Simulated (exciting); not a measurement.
Two BSE runs for the Cu L₃ edge of LuCuS2, space group P3m1. Run A: exciting, all-electron LAPW+lo, LDA, exchange and screened direct term (singlet BSE), 4×4×2 shifted k points, 33 conduction bands, |G+q| up to 3 bohr⁻¹ (2 in the exchange term), full RPA screening with nempty = 59, Lorentzian half width 0.45 eV. Run B has a fault in its input.

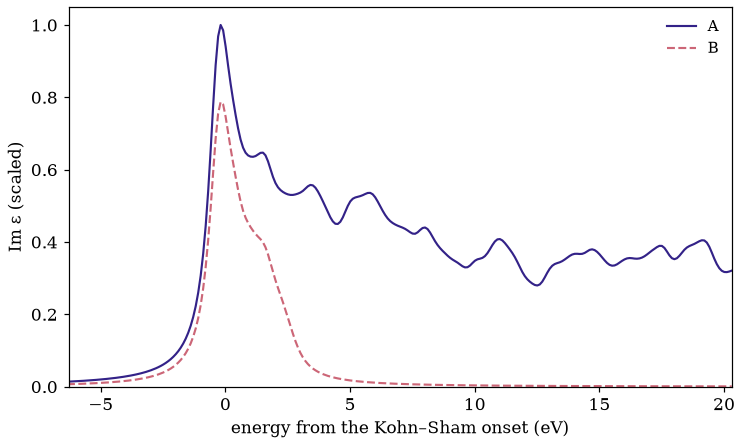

Energy from the Kohn–Sham onset, core level to the lowest empty state found on the meshes used; one zero for both, scaled to A's maximum.

Q: What most likely went wrong in run B?

Far too few conduction bands in the BSE (conduction bands from 33 to 3). Against run A the r.m.s. difference is 79 %. The highest maximum lies at -0.2 eV (0.79), against -0.2 eV (1.00). Transitions to the missing bands are absent and can't mix into the lines that are left. Other settings could leave a like mark; this is the change that was made.

Measured cost of this study's runs, whether or not they are used above (exciting, LDA, LAPW, LuCuS2, 4 atoms), all on 2 MPI ranks of Intel Xeon Platinum 8488C (Sapphire Rapids), shared host:

| run | k-mesh | empty bands | runs | wall time |
| --- | --- | --- | --- | --- |
| SCF | 5×5×2 | – | 2 | 52 to 58 s each |
| core-level BSE | 4×4×2 | 33 | 1 | 18 min |
| core-level BSE, from stored matrix elements (altered settings) | 4×4×2 | 3 | 1 | 2.7 min |

Each time is that of one step. Some steps read the files of earlier runs, which need not all be listed here.

[Hosts, paths, dates, database ids (printed as entryN), source tags and the programs' standing remarks are cut or masked in the printed files.]
